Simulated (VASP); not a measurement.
# YVO4 (Wakefieldite-(Y)): what each functional gives, and what it costs, part 3 of 5

Which functional reproduces the measured band gap of YVO4 (Wakefieldite-(Y)), and what does it cost? The start is a cell from a database of measured crystal structures.

VASP 6.6.1, plane waves and PAW; the level of theory is named at each step.

So far, least gap on mesh and path (eV): step 2 (bands, level LDA) 2.83; step 3 (bands, level PBEsol) 2.89; step 4 (bands, level r2SCAN) 3.32.

**5. Bands with TB-mBJ**

This step: TB-mBJ, spin-polarised from a ferromagnetic start; plane waves and PAW (Y_sv, V_sv, O) (VASP 6.6.1).

TB-mBJ is a local potential fitted to gaps: it costs far less than a hybrid but gives no energy.

File INCAR:

```
SYSTEM = YVO4
PREC = Accurate
ENCUT = 520
EDIFF = 1E-06
NELM = 150
ISMEAR = 0
SIGMA = 0.02
LREAL = .FALSE.
ALGO = Normal
METAGGA = MBJ
LASPH = .TRUE.
NBANDS = 85
ISPIN = 2
MAGMOM = 0 0 2 2 0 0 0 0 0 0 0 0
LMAXMIX = 4
LORBIT = 11
LWAVE = .FALSE.
LCHARG = .FALSE.
KPAR = 2
NCORE = 4
```

File POSCAR:

```
YVO4
1.0
   -3.5591500000      3.5591500000      3.1446500000
    3.5591500000     -3.5591500000      3.1446500000
    3.5591500000      3.5591500000     -3.1446500000
Y V O
2 2 8
Direct
    0.7500000000      0.2500000000      0.5000000000
    0.0000000000      0.0000000000      0.0000000000
    0.5000000000      0.5000000000      0.0000000000
    0.2500000000      0.7500000000      0.5000000000
    0.5100000000      0.3258000000      0.1842000000
    0.0758000000      0.3916000000      0.3158000000
    0.1416000000      0.3258000000      0.8158000000
    0.0758000000      0.7600000000      0.6842000000
    0.2400000000      0.9242000000      0.3158000000
    0.6742000000      0.4900000000      0.8158000000
    0.6084000000      0.9242000000      0.6842000000
    0.6742000000      0.8584000000      0.1842000000
```

File KPOINTS:

```
Automatic mesh
0
Gamma
3 3 3
0 0 0
```

File KPOINTS_OPT:

```
Line mode
12
Line-mode
Reciprocal
  0.00000000   0.00000000   0.00000000 GAMMA
  0.00000000   0.00000000   0.50000000 X

  0.00000000   0.00000000   0.50000000 X
 -0.50000000   0.50000000   0.50000000 M

 -0.50000000   0.50000000   0.50000000 M
  0.00000000   0.00000000   0.00000000 GAMMA

  0.00000000   0.00000000   0.00000000 GAMMA
  0.44516056   0.44516056  -0.44516056 Z

  0.44516056   0.44516056  -0.44516056 Z
  0.25000000   0.25000000   0.25000000 P

  0.25000000   0.25000000   0.25000000 P
  0.00000000   0.50000000   0.00000000 N

  0.00000000   0.50000000   0.00000000 N
 -0.44516056   0.55483944   0.44516056 Z1

 -0.44516056   0.55483944   0.44516056 Z1
 -0.50000000   0.50000000   0.50000000 M

  0.00000000   0.00000000   0.50000000 X
  0.25000000   0.25000000   0.25000000 P
```

Potentials, in the order of the species: Y_sv, V_sv and O (PBE family, release 64).

Started as:

```console
> mpirun -np 8 vasp_std
```

The program printed:

```text
[... set-up lines as in an earlier step ...]
 entering main loop
       N       E                     dE             d eps       ncg     rms          rms(c)
DAV:   1     0.151130422199E+04    0.15113E+04   -0.50015E+04  2048   0.116E+03
DAV:   2     0.512022576220E+03   -0.99928E+03   -0.93750E+03  2196   0.359E+02
DAV:   3     0.436051335593E+03   -0.75971E+02   -0.74718E+02  2576   0.106E+02
DAV:   4     0.433032034890E+03   -0.30193E+01   -0.29573E+01  3088   0.155E+01
[...]
DAV:  98     0.469577575112E+03    0.10011E-04   -0.17744E-08  1080   0.589E-04    0.494E-04
DAV:  99     0.469577569566E+03   -0.55463E-05   -0.58606E-09  1080   0.294E-04    0.523E-04
DAV: 100     0.469577569308E+03   -0.25732E-06   -0.17021E-09  1080   0.180E-04
   1 F= 0.46957757E+03 E0= 0.46957757E+03  d E =-.680927E-84  mag=    -0.0000
 Start KPOINTS_OPT (optional k-point list driver)
k-point batch [1-6\108]
       N       E                     dE             ncg
DAV:   1    -0.120423741348E+04   -0.33346E+04     2064
DAV:   2    -0.721581416742E+04   -0.60116E+04     2258
DAV:   3    -0.761906027429E+04   -0.40325E+03     2393
DAV:   4    -0.763545243721E+04   -0.16392E+02     3512
DAV:   5    -0.763579618887E+04   -0.34375E+00     2312
DAV:   6    -0.763580187522E+04   -0.56863E-02     2223
DAV:   7    -0.763580204636E+04   -0.17114E-03     2307
DAV:   8    -0.763580205508E+04   -0.87244E-05     1774
DAV:   9    -0.763580205548E+04   -0.39694E-06     1659
[...]
k-point batch [103-108\108]
       N       E                     dE             ncg
DAV:   1    -0.122797292536E+04   -0.14735E+05     2080
DAV:   2    -0.722312256958E+04   -0.59951E+04     2260
DAV:   3    -0.762479342427E+04   -0.40167E+03     2512
DAV:   4    -0.763983927613E+04   -0.15046E+02     3336
DAV:   5    -0.764007132245E+04   -0.23205E+00     2273
DAV:   6    -0.764007424817E+04   -0.29257E-02     2307
DAV:   7    -0.764007434382E+04   -0.95650E-04     2334
DAV:   8    -0.764007434824E+04   -0.44153E-05     1960
DAV:   9    -0.764007434851E+04   -0.27318E-06     1542
```

The job ended after 21 min (8 MPI ranks of AMD EPYC 7571, shared host; peak memory 2.6 GiB).

From OUTCAR (step 5):

```text
  Total     -311.3335697   -311.3335697   -318.1758970      0.0000000      0.0000000      0.0000000
  in kB    -3130.4851177  -3130.4851177  -3199.2852920      0.0000000      0.0000000      0.0000000
  external PRESSURE =   -3153.4185091 kB  Pullay stress =       0.0000000 kB

 POSITION                                       TOTAL-FORCE (eV/Angst)
 -----------------------------------------------------------------------------------
     -0.00000      3.55915      1.57232        -0.000000     -0.000000      0.000000
      0.00000      0.00000      0.00000        -0.000000     -0.000000     -0.000000
      0.00000      0.00000      3.14465        -0.000000     -0.000000      0.000000
      3.55915     -0.00000      1.57232        -0.000000     -0.000000     -0.000000
      0.00000      1.31119      2.04905        -0.000000      1.507361     -1.362797
      2.24796      0.00000      0.47673        -1.507361     -0.000000     -1.362797
      3.55915      2.24796     -1.09560        -0.000000     -1.507361     -1.362797
      4.87034      0.00000      0.47673         1.507361     -0.000000     -1.362797
      3.55915     -1.31119      2.66792        -0.000000     -1.507361      1.362797
      2.24796      3.55915      1.09560        -1.507361     -0.000000      1.362797
      3.55915      1.31119      2.66792        -0.000000      1.507361      1.362797
      1.31119     -0.00000      4.24025         1.507361     -0.000000      1.362797
 -----------------------------------------------------------------------------------
    total drift:                                0.000000      0.000000     -0.000000

  FREE ENERGIE OF THE ION-ELECTRON SYSTEM (eV)
  ---------------------------------------------------
  free  energy   TOTEN  =       469.5775693082 eV

  energy  without entropy=      469.5775693082  energy(sigma->0) =      469.57756931

 magnetization (x)
# of ion       s       p       d       f       tot
--------------------------------------------------
    1       -0.000  -0.000  -0.000  -0.000  -0.000
    2       -0.000  -0.000  -0.000  -0.000  -0.000
    3       -0.000  -0.000  -0.000   0.000  -0.000
    4       -0.000  -0.000  -0.000   0.000  -0.000
    5        0.000   0.000   0.000   0.000   0.000
    6        0.000   0.000   0.000   0.000   0.000
    7        0.000   0.000   0.000   0.000   0.000
    8        0.000   0.000   0.000   0.000   0.000
    9        0.000   0.000   0.000   0.000   0.000
   10        0.000   0.000   0.000   0.000   0.000
   11        0.000   0.000   0.000   0.000   0.000
   12        0.000   0.000   0.000   0.000   0.000
--------------------------------------------------
tot         -0.000   0.000  -0.000  -0.000   0.000

[... 2 parts as in an earlier step ...]

[... 1 further part left out ...]
[key lines of the parts left out:]
E-fermi :   2.4841
```

This functional is a potential without an energy, so its energies, forces and stress mean nothing and are not read.

Both spin channels agree. The electronic bands at the labelled points (eV, zero at the valence-band top; v1 is the highest filled band, c1 the lowest empty one):

```
    point     v4     v3     v2     v1    c1    c2    c3    c4
        Γ  -0.36  -0.35  -0.35   0.00  3.85  4.40  4.54  4.54
        X  -0.69  -0.69  -0.30  -0.30  4.37  4.37  4.47  4.47
        M  -0.72  -0.72  -0.51  -0.51  4.39  4.39  4.56  4.56
        Γ  -0.36  -0.35  -0.35   0.00  3.85  4.40  4.54  4.54
        Z  -0.71  -0.62  -0.45  -0.45  4.38  4.42  4.51  4.59
        P  -0.72  -0.72  -0.25  -0.25  4.48  4.48  4.48  4.48
        N  -0.76  -0.60  -0.16  -0.12  4.39  4.45  4.47  4.50
       Z1  -0.71  -0.62  -0.45  -0.45  4.38  4.42  4.51  4.59
        M  -0.72  -0.72  -0.51  -0.51  4.39  4.39  4.56  4.56
jump to X  -0.69  -0.69  -0.30  -0.30  4.37  4.37  4.47  4.47
        P  -0.72  -0.72  -0.25  -0.25  4.48  4.48  4.48  4.48
```

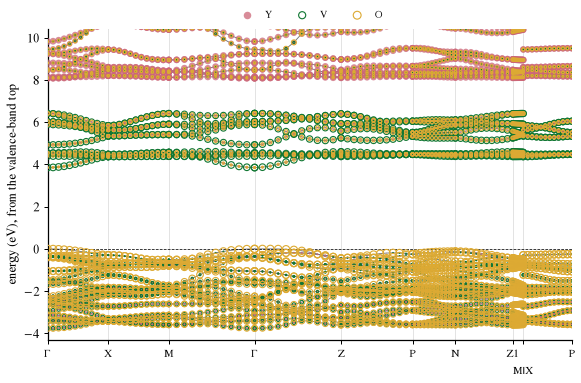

Electronic bands along the path; dots are coloured as in the legend, and their area grows with the weight.

The gap is 3.85 eV, direct. Against LDA that is +1.02 eV; this run took 1.3 times the core time. The direct gap lies +0.05 eV from the measured 3.80 eV.

**6. Bands with BLYP**

This step: BLYP, spin-polarised from a ferromagnetic start; plane waves and PAW (Y_sv, V_sv, O) (VASP 6.6.1).

BLYP comes from molecular chemistry and underbinds dense solids.

File INCAR:

```
SYSTEM = YVO4
PREC = Accurate
ENCUT = 520
EDIFF = 1E-06
NELM = 100
ISMEAR = 0
SIGMA = 0.02
LREAL = .FALSE.
ALGO = Normal
GGA = B5
ALDAX = 1
AGGAX = 1
AGGAC = 1
ALDAC = 0
NBANDS = 85
ISPIN = 2
MAGMOM = 0 0 2 2 0 0 0 0 0 0 0 0
LASPH = .TRUE.
LMAXMIX = 4
LORBIT = 11
LWAVE = .FALSE.
LCHARG = .FALSE.
KPAR = 2
NCORE = 4
```

POSCAR is that of step 5.

KPOINTS is that of step 5.

KPOINTS_OPT is that of step 5.

Started as:

```console
> mpirun -np 8 vasp_std
```

The program printed:

```text
[banner, memory and clock lines left out]
running    8 mpi-ranks, on    1 nodes
[...]
[... a notice as in an earlier step ...]

 LDA part: xc-table for (Slater(with rela. corr.)+VWN5), standard interpolation
 POSCAR, INCAR and KPOINTS ok, starting setup
[...]
entering main loop
       N       E                     dE             d eps       ncg     rms          rms(c)
DAV:   1     0.951179003020E+03    0.95118E+03   -0.50774E+04  2048   0.116E+03
DAV:   2    -0.579019986096E+02   -0.10091E+04   -0.94656E+03  2212   0.361E+02
DAV:   3    -0.131310688726E+03   -0.73409E+02   -0.72313E+02  2416   0.105E+02
DAV:   4    -0.133797340380E+03   -0.24867E+01   -0.24600E+01  3056   0.146E+01
[...]
DAV:  16    -0.103001458191E+03    0.77236E-05   -0.15482E-05  2288   0.236E-02    0.205E-02
DAV:  17    -0.103001460143E+03   -0.19519E-05   -0.43212E-06  2059   0.794E-03    0.595E-03
DAV:  18    -0.103001459773E+03    0.36934E-06   -0.28583E-07  1243   0.407E-03
   1 F= -.10300146E+03 E0= -.10300146E+03  d E =-.102366E-26  mag=     0.0000
 Start KPOINTS_OPT (optional k-point list driver)
k-point batch [1-6\108]
       N       E                     dE             ncg
DAV:   1    -0.150445846730E+04   -0.36348E+04     2048
DAV:   2    -0.731634769601E+04   -0.58119E+04     2247
DAV:   3    -0.772436582277E+04   -0.40802E+03     2400
DAV:   4    -0.773988140560E+04   -0.15516E+02     3240
DAV:   5    -0.774022616705E+04   -0.34476E+00     2312
DAV:   6    -0.774023100072E+04   -0.48337E-02     2244
DAV:   7    -0.774023111821E+04   -0.11749E-03     2344
DAV:   8    -0.774023112262E+04   -0.44147E-05     1752
DAV:   9    -0.774023112284E+04   -0.21471E-06     1584
[...]
k-point batch [103-108\108]
       N       E                     dE             ncg
DAV:   1    -0.151075174346E+04   -0.15017E+05     2064
DAV:   2    -0.732235310607E+04   -0.58116E+04     2244
DAV:   3    -0.773147281446E+04   -0.40912E+03     2472
DAV:   4    -0.774735206624E+04   -0.15879E+02     3240
DAV:   5    -0.774764410729E+04   -0.29204E+00     2181
DAV:   6    -0.774764785013E+04   -0.37428E-02     2312
DAV:   7    -0.774764794785E+04   -0.97720E-04     2269
DAV:   8    -0.774764795133E+04   -0.34810E-05     1936
DAV:   9    -0.774764795149E+04   -0.15332E-06     1516
```

Elapsed: 13 min, on 8 MPI ranks; peak memory 2.5 GiB.

OUTCAR, selected parts (step 6):

```text
  Total        8.5574070      8.5574070      9.9051824      0.0000000      0.0000000      0.0000000
  in kB       86.0454437     86.0454437     99.5974385      0.0000000      0.0000000      0.0000000
  external PRESSURE =      90.5627753 kB  Pullay stress =       0.0000000 kB

 POSITION                                       TOTAL-FORCE (eV/Angst)
 -----------------------------------------------------------------------------------
     -0.00000      3.55915      1.57232         0.000000     -0.000000      0.000000
      0.00000      0.00000      0.00000         0.000000     -0.000000      0.000000
      0.00000      0.00000      3.14465         0.000000     -0.000000      0.000000
      3.55915     -0.00000      1.57232         0.000000     -0.000000      0.000000
      0.00000      1.31119      2.04905         0.000000      0.553368     -0.339796
      2.24796      0.00000      0.47673        -0.553368     -0.000000     -0.339796
      3.55915      2.24796     -1.09560        -0.000000     -0.553368     -0.339796
      4.87034      0.00000      0.47673         0.553368     -0.000000     -0.339796
      3.55915     -1.31119      2.66792        -0.000000     -0.553368      0.339796
      2.24796      3.55915      1.09560        -0.553368     -0.000000      0.339796
      3.55915      1.31119      2.66792         0.000000      0.553368      0.339796
      1.31119     -0.00000      4.24025         0.553368     -0.000000      0.339796
 -----------------------------------------------------------------------------------
    total drift:                                0.000000      0.000000     -0.000000

  FREE ENERGIE OF THE ION-ELECTRON SYSTEM (eV)
  ---------------------------------------------------
  free  energy   TOTEN  =      -103.0014597733 eV

  energy  without entropy=     -103.0014597733  energy(sigma->0) =     -103.00145977

 magnetization (x)
# of ion       s       p       d       f       tot
--------------------------------------------------
    1        0.000   0.000  -0.000   0.000   0.000
    2        0.000   0.000  -0.000   0.000   0.000
    3        0.000   0.000   0.000   0.000   0.000
    4        0.000   0.000   0.000   0.000   0.000
    5        0.000  -0.000   0.000   0.000  -0.000
    6        0.000  -0.000   0.000   0.000  -0.000
    7        0.000  -0.000   0.000   0.000  -0.000
    8        0.000  -0.000   0.000   0.000  -0.000
    9        0.000  -0.000   0.000   0.000  -0.000
   10        0.000  -0.000   0.000   0.000  -0.000
   11        0.000  -0.000   0.000   0.000  -0.000
   12        0.000  -0.000   0.000   0.000  -0.000
--------------------------------------------------
tot          0.000  -0.000   0.000   0.000   0.000

[... 2 parts as in an earlier step ...]

[... 1 further part left out ...]
[key lines of the parts left out:]
E-fermi :   1.8190
```

At this level the cell is under a pressure of 9.1 GPa, so at these settings it is away from equilibrium.

Both spin channels agree. The electronic bands at the labelled points (eV, zero at the valence-band top; v1 is the highest filled band, c1 the lowest empty one):

```
    point     v4     v3     v2     v1    c1    c2    c3    c4
        Γ  -0.39  -0.39  -0.39   0.00  2.93  3.62  3.84  3.87
        X  -0.76  -0.76  -0.35  -0.35  3.61  3.61  3.76  3.76
        M  -0.80  -0.80  -0.55  -0.55  3.66  3.66  3.92  3.92
        Γ  -0.39  -0.39  -0.39   0.00  2.93  3.62  3.84  3.87
        Z  -0.83  -0.83  -0.48  -0.48  3.66  3.69  3.85  3.96
        P  -0.84  -0.84  -0.31  -0.31  3.78  3.78  3.79  3.79
        N  -0.84  -0.74  -0.15  -0.15  3.65  3.76  3.77  3.78
       Z1  -0.83  -0.83  -0.48  -0.48  3.66  3.69  3.85  3.96
        M  -0.80  -0.80  -0.55  -0.55  3.66  3.66  3.92  3.92
jump to X  -0.76  -0.76  -0.35  -0.35  3.61  3.61  3.76  3.76
        P  -0.84  -0.84  -0.31  -0.31  3.78  3.78  3.79  3.79
```

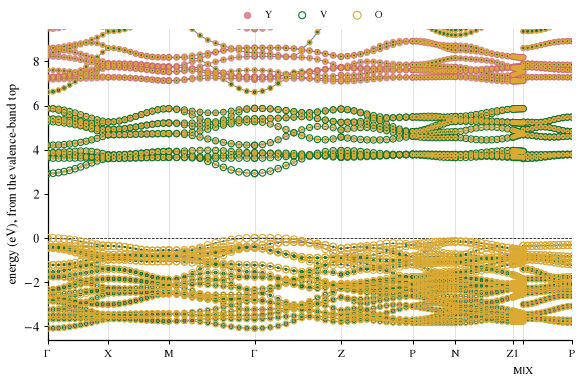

Electronic bands along the path; dots are coloured as in the legend, and their area grows with the weight.

The gap is 2.93 eV, direct. Against LDA that is +0.10 eV; the cost is about the same. The direct gap lies -0.87 eV from the measured 3.80 eV.

(Continued in part 4 of 5.)

[Lines on the potential files, build, host, timing and source positions are cut from VASP's logs without a mark.]

[Logs are printed without paths, hosts, clocks, repeated set-up lines and the standing remarks that a program may print on its own settings, such as how far it seeks lower states.]

[Hosts, paths, dates, database ids (printed as entryN), source tags and the programs' standing remarks are cut or masked in the printed files.]

[A measured line is paired with the nearest computed mode of its activity, which favours agreement.]

[In band tables of VASP the shares of atoms and orbitals are scaled to a sum of 1 inside the atoms' spheres.]
